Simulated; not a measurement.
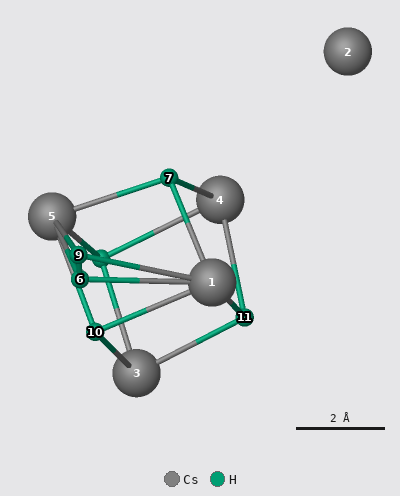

Figure 1. The input geometry (ball-and-stick view, seen at a tilt; atoms are numbered from 1 in the order of the input). Sticks mark near contacts.

**Molecular dynamics of Cs$_{5}$H$_{6}$ (charge −1) (part 1 of 2)**

The run: molecular dynamics of Cs$_{5}$H$_{6}$, charge −1. Method and program: RKS revPBE-d4/def2-SVP.

The geometry comes from this level: PBE0-D4/def2-SVPD. Figures and captions count atoms from 1; the log counts them from 0 in places.

**What the program printed**
```
Functional definition: revPBE
  name "revPBE"
  cite "Zhang & Yang, Phys. Rev. Lett. 80, 890 (1998) doi:10.1103/PhysRevLett.80.890"
  cite "Perdew, Burke & Ernzerhof, Phys. Rev. Lett. 77, 3865 (1996) doi:10.1103/PhysRevLett.77.3865"
  parameter kappa = 1.245
  parameter beta = 0.06672455060314922
  exchange = pbe_x(kappa = kappa, mu = beta*pi^2/3)
  correlation = pbe_c(beta = beta)
these checks for a lower state are left out or cut short: starts
1618 factors; their error is unknown
mean field evaluation 1: about -2837.1025 eV, gradient 3.0e1 eV
mean field evaluation 2: about -2779.7675 eV, gradient 7.5e1 eV
mean field evaluation 4: about -2841.1374 eV, gradient 1.1e1 eV
mean field evaluation 8: about -2842.2541 eV, gradient 1.3e-1 eV
mean field evaluation 16: about -2842.2368 eV, gradient 2.8e-4 eV
mean field -2842.23682995 eV, -104.4502769632 hartree, gradient 8.8e-6 eV, S^2 0.000000; 0 other end points of the search recorded, 0 dependent functions left out
the calculation of the forces begins
reference -2842.23693312 eV, -104.4502807548 hartree; 26, 26 occupied and 124, 124 virtual orbitals, 1618 factors
md step     0: t =     0.00 fs  T =  1000.0 K  F+E_penalty+E_count = -2844.15144837 eV  E_kin = 1.163340 eV  conserved = -2842.98810838 eV  (35 SCF iters)
these checks for a lower state are left out or cut short: starts, cluster_reference, orbital_swaps, neighbouring_geometries, increment
1618 factors; their error is unknown
mean field -2842.23345718 eV, -104.4501530164 hartree, gradient 2.3e-5 eV, S^2 0.000000; 0 other end points of the search recorded, 0 dependent functions left out
[... from here on the field's lines of each further geometry are left out, up to the last ...]
md step     1: t =     0.50 fs  T =   993.6 K  F+E_penalty+E_count = -2844.14393613 eV  E_kin = 1.155902 eV  conserved = -2842.98803400 eV  (34 SCF iters, 21 dispersion substeps)
md step     2: t =     1.00 fs  T =   984.2 K  F+E_penalty+E_count = -2844.13288367 eV  E_kin = 1.144921 eV  conserved = -2842.98796256 eV  (33 SCF iters, 21 dispersion substeps)
md step     3: t =     1.50 fs  T =   972.6 K  F+E_penalty+E_count = -2844.11935597 eV  E_kin = 1.131426 eV  conserved = -2842.98793034 eV  (33 SCF iters, 21 dispersion substeps)
md step     4: t =     2.00 fs  T =   959.2 K  F+E_penalty+E_count = -2844.10384320 eV  E_kin = 1.115895 eV  conserved = -2842.98794868 eV  (31 SCF iters, 21 dispersion substeps)
md step     5: t =     2.50 fs  T =   943.9 K  F+E_penalty+E_count = -2844.08609156 eV  E_kin = 1.098097 eV  conserved = -2842.98799433 eV  (32 SCF iters, 21 dispersion substeps)
md step     6: t =     3.00 fs  T =   926.1 K  F+E_penalty+E_count = -2844.06544676 eV  E_kin = 1.077420 eV  conserved = -2842.98802655 eV  (32 SCF iters, 21 dispersion substeps)
md step     7: t =     3.50 fs  T =   905.5 K  F+E_penalty+E_count = -2844.04145886 eV  E_kin = 1.053443 eV  conserved = -2842.98801574 eV  (32 SCF iters, 21 dispersion substeps)
md step     8: t =     4.00 fs  T =   882.3 K  F+E_penalty+E_count = -2844.01432541 eV  E_kin = 1.026365 eV  conserved = -2842.98796020 eV  (33 SCF iters, 21 dispersion substeps)
md step     9: t =     4.50 fs  T =   857.0 K  F+E_penalty+E_count = -2843.98492094 eV  E_kin = 0.997040 eV  conserved = -2842.98788102 eV  (32 SCF iters, 21 dispersion substeps)
md step    10: t =     5.00 fs  T =   830.9 K  F+E_penalty+E_count = -2843.95446783 eV  E_kin = 0.966660 eV  conserved = -2842.98780793 eV  (32 SCF iters, 21 dispersion substeps)
md step    11: t =     5.50 fs  T =   804.8 K  F+E_penalty+E_count = -2843.92407799 eV  E_kin = 0.936313 eV  conserved = -2842.98776487 eV  (32 SCF iters, 21 dispersion substeps)
md step    12: t =     6.00 fs  T =   779.3 K  F+E_penalty+E_count = -2843.89439188 eV  E_kin = 0.906629 eV  conserved = -2842.98776241 eV  (32 SCF iters, 21 dispersion substeps)
md step    13: t =     6.50 fs  T =   754.4 K  F+E_penalty+E_count = -2843.86542931 eV  E_kin = 0.877634 eV  conserved = -2842.98779504 eV  (32 SCF iters, 21 dispersion substeps)
md step    14: t =     7.00 fs  T =   729.7 K  F+E_penalty+E_count = -2843.83668216 eV  E_kin = 0.848841 eV  conserved = -2842.98784092 eV  (32 SCF iters, 21 dispersion substeps)
the calculation of the forces begins
reference -2841.94690420 eV, -104.4396223884 hartree; 26, 26 occupied and 124, 124 virtual orbitals, 1618 factors
these checks for a lower state are left out or cut short: starts
1618 factors; their error is unknown
mean field -2841.94680357 eV, -104.4396186904 hartree, gradient 1.9e-5 eV, S^2 0.000000; 0 other end points of the search recorded, 0 dependent functions left out
the calculation of the forces begins
reference -2841.94690420 eV, -104.4396223884 hartree; 26, 26 occupied and 124, 124 virtual orbitals, 1618 factors
md step    15: t =     7.50 fs  T =   704.5 K  F+E_penalty+E_count = -2843.80744867 eV  E_kin = 0.819581 eV  conserved = -2842.98786754 eV  (15 SCF iters, 21 dispersion substeps)
```

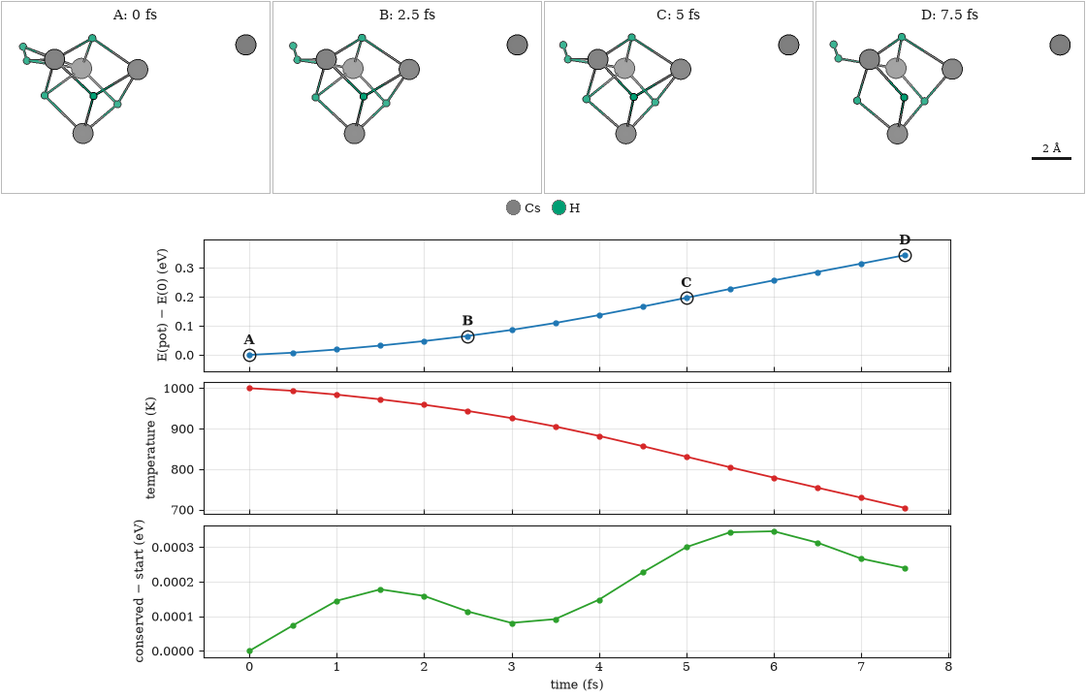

Figure 2. Frames of the molecular dynamics (ball-and-stick, seen at a tilt) above the curves, on which the letters mark them. The trajectory kept here has 16 frames over 7.5 fs. The temperature starts at 1000 K, ranges from 705 to 1000 K and averages 793 K over the second half. The potential energy ends 0.344 eV above its first value. The conserved quantity stays within 0.00035 eV. After an unweighted best fit of the last frame on the first, the root-mean-square displacement is 0.23 Å.

```
Total energy: -2843.80754930 eV, -104.5079998347 hartree
Atom 0 at    -0.404737     2.152456    -1.357018 Å, force    -0.198475     0.162312    -0.194050 eV/Å
Atom 1 at     1.100211     0.678895     8.410473 Å, force     0.003925    -0.008876    -0.006179 eV/Å
Atom 2 at    -2.810321    -1.355351    -0.424881 Å, force    -0.535698     0.191460    -0.092105 eV/Å
Atom 3 at     0.081428     0.240368     2.583339 Å, force    -0.062330     0.140036    -0.102704 eV/Å
Atom 4 at     1.498046    -1.724956    -1.128429 Å, force     0.122946    -0.017061    -0.337091 eV/Å
Atom 5 at     1.002419     0.158081    -3.720500 Å, force    -0.123263     0.148244    -0.020728 eV/Å
Atom 6 at     1.752377     0.878832    -0.200942 Å, force     0.074253    -0.066912     0.237040 eV/Å
Atom 7 at    -0.482789    -1.895745     0.618252 Å, force     0.193835    -0.139401     0.407794 eV/Å
Atom 8 at     1.566164     0.646956    -3.928362 Å, force    -0.025243    -0.146171     0.086598 eV/Å
Atom 9 at    -1.280676    -0.407236    -2.558081 Å, force     0.398051    -0.066390    -0.121023 eV/Å
Atom 10 at    -2.387930     1.471922     0.597372 Å, force     0.151998    -0.197241     0.142449 eV/Å
Dipole moment:    -0.506262    -0.958255    -4.521845 e Å
Checks for a lower state left out: starts
```

**Trajectory as extended XYZ (Å, eV, eV/Å), 16 frames, from step=0 to step=15**
```
11
Properties=species:S:1:pos:R:3:forces:R:3 step=0 time_fs=0.0 energy=-2844.15145 temperature=1000.0
Cs   -0.4104    2.1691   -1.3803    0.0002   0.0559  -0.0206
Cs    1.1069    0.6800    8.4221    0.0015   0.0023   0.0071
Cs   -2.7891   -1.3462   -0.4189   -0.0530  -0.0241  -0.0135
Cs    0.0617    0.2241    2.5794    0.0090   0.0072   0.0492
Cs    1.4928   -1.7290   -1.1274    0.0441  -0.0319  -0.0174
H     0.8175    0.2125   -3.5185   -0.2287  -0.1034   0.0563
H     1.6810    0.8658    0.0795   -0.0259  -0.0148  -0.0002
H    -0.4370   -2.2789    0.9245    0.0006   0.0269  -0.0027
H     1.4900    0.5385   -3.7313    0.1448   0.0645  -0.0240
H    -0.8749   -0.5507   -2.5374    0.0856   0.0364  -0.0367
H    -2.1384    1.2149    0.7083    0.0219  -0.0191   0.0025
11
Properties=species:S:1:pos:R:3:forces:R:3 step=1 time_fs=0.5 energy=-2844.14394 temperature=993.6
Cs   -0.4100    2.1680   -1.3787   -0.0135   0.0651  -0.0356
Cs    1.1064    0.6799    8.4213    0.0017   0.0015   0.0063
Cs   -2.7905   -1.3469   -0.4193   -0.0807  -0.0060  -0.0186
Cs    0.0630    0.2251    2.5797    0.0015   0.0188   0.0311
Cs    1.4931   -1.7288   -1.1274    0.0380  -0.0271  -0.0405
H     0.8337    0.2088   -3.5325   -0.3738  -0.1556   0.0960
H     1.6856    0.8673    0.0591   -0.0204  -0.0199   0.0207
H    -0.4413   -2.2525    0.9015    0.0134   0.0111   0.0252
H     1.4934    0.5461   -3.7448    0.2812   0.1226  -0.0615
H    -0.9060   -0.5410   -2.5376    0.1192   0.0239  -0.0400
H    -2.1562    1.2336    0.6998    0.0333  -0.0343   0.0169
11
Properties=species:S:1:pos:R:3:forces:R:3 step=2 time_fs=1.0 energy=-2844.13288 temperature=984.2
Cs   -0.4096    2.1668   -1.3772   -0.0271   0.0743  -0.0504
Cs    1.1060    0.6798    8.4206    0.0019   0.0007   0.0054
Cs   -2.7919   -1.3475   -0.4197   -0.1100   0.0118  -0.0238
Cs    0.0643    0.2262    2.5800   -0.0055   0.0299   0.0143
Cs    1.4935   -1.7285   -1.1275    0.0343  -0.0230  -0.0634
H     0.8489    0.2046   -3.5462   -0.4688  -0.1906   0.1218
H     1.6902    0.8688    0.0388   -0.0144  -0.0249   0.0410
H    -0.4455   -2.2262    0.8786    0.0266  -0.0044   0.0538
H     1.4974    0.5541   -3.7584    0.3674   0.1625  -0.0845
H    -0.9367   -0.5311   -2.5379    0.1514   0.0129  -0.0447
H    -2.1740    1.2522    0.6913    0.0442  -0.0491   0.0305
11
Properties=species:S:1:pos:R:3:forces:R:3 step=3 time_fs=1.5 energy=-2844.11936 temperature=972.6
Cs   -0.4092    2.1657   -1.3756   -0.0407   0.0837  -0.0649
Cs    1.1055    0.6798    8.4198    0.0021  -0.0001   0.0045
Cs   -2.7933   -1.3481   -0.4201   -0.1408   0.0293  -0.0290
Cs    0.0657    0.2273    2.5802   -0.0120   0.0405  -0.0011
Cs    1.4938   -1.7282   -1.1275    0.0328  -0.0193  -0.0861
H     0.8631    0.2000   -3.5596   -0.4974  -0.1951   0.1275
H     1.6947    0.8702    0.0185   -0.0081  -0.0298   0.0609
H    -0.4497   -2.1998    0.8559    0.0402  -0.0195   0.0828
H     1.5023    0.5625   -3.7722    0.3870   0.1708  -0.0868
H    -0.9671   -0.5213   -2.5383    0.1824   0.0031  -0.0509
H    -2.1917    1.2707    0.6829    0.0544  -0.0636   0.0434
11
Properties=species:S:1:pos:R:3:forces:R:3 step=4 time_fs=2.0 energy=-2844.10384 temperature=959.2
Cs   -0.4088    2.1646   -1.3740   -0.0542   0.0931  -0.0792
Cs    1.1051    0.6797    8.4190    0.0023  -0.0009   0.0035
Cs   -2.7947   -1.3487   -0.4205   -0.1730   0.0464  -0.0343
Cs    0.0670    0.2284    2.5805   -0.0181   0.0507  -0.0153
Cs    1.4942   -1.7279   -1.1276    0.0336  -0.0162  -0.1087
H     0.8761    0.1950   -3.5727   -0.4565  -0.1612   0.1106
H     1.6992    0.8716   -0.0015   -0.0015  -0.0346   0.0803
H    -0.4538   -2.1735    0.8333    0.0540  -0.0341   0.1121
H     1.5081    0.5713   -3.7862    0.3369   0.1400  -0.0663
H    -0.9971   -0.5114   -2.5388    0.2123  -0.0055  -0.0583
H    -2.2093    1.2891    0.6746    0.0642  -0.0777   0.0556
11
Properties=species:S:1:pos:R:3:forces:R:3 step=5 time_fs=2.5 energy=-2844.08609 temperature=943.9
Cs   -0.4084    2.1635   -1.3725   -0.0676   0.1024  -0.0930
Cs    1.1047    0.6796    8.4182    0.0025  -0.0017   0.0026
Cs   -2.7961   -1.3493   -0.4209   -0.2063   0.0629  -0.0396
Cs    0.0683    0.2295    2.5807   -0.0238   0.0605  -0.0282
Cs    1.4945   -1.7277   -1.1277    0.0363  -0.0138  -0.1309
H     0.8880    0.1895   -3.5856   -0.3573  -0.0898   0.0739
H     1.7038    0.8728   -0.0214    0.0053  -0.0391   0.0990
H    -0.4577   -2.1472    0.8111    0.0681  -0.0483   0.1417
H     1.5148    0.5804   -3.8004    0.2285   0.0712  -0.0258
H    -1.0265   -0.5016   -2.5395    0.2408  -0.0132  -0.0665
H    -2.2267    1.3072    0.6665    0.0735  -0.0913   0.0670
```

Timing: the run behind this (11 atoms in its input) took 61 s of wall time on 4 threads of Arm Neoverse V2. Launch command: `dft run in.yaml --threads 4 --pin off --events-out ev --progress --plain --max-ram 3916MiB`. The host was shared, so the time is rough. The program was a development build.
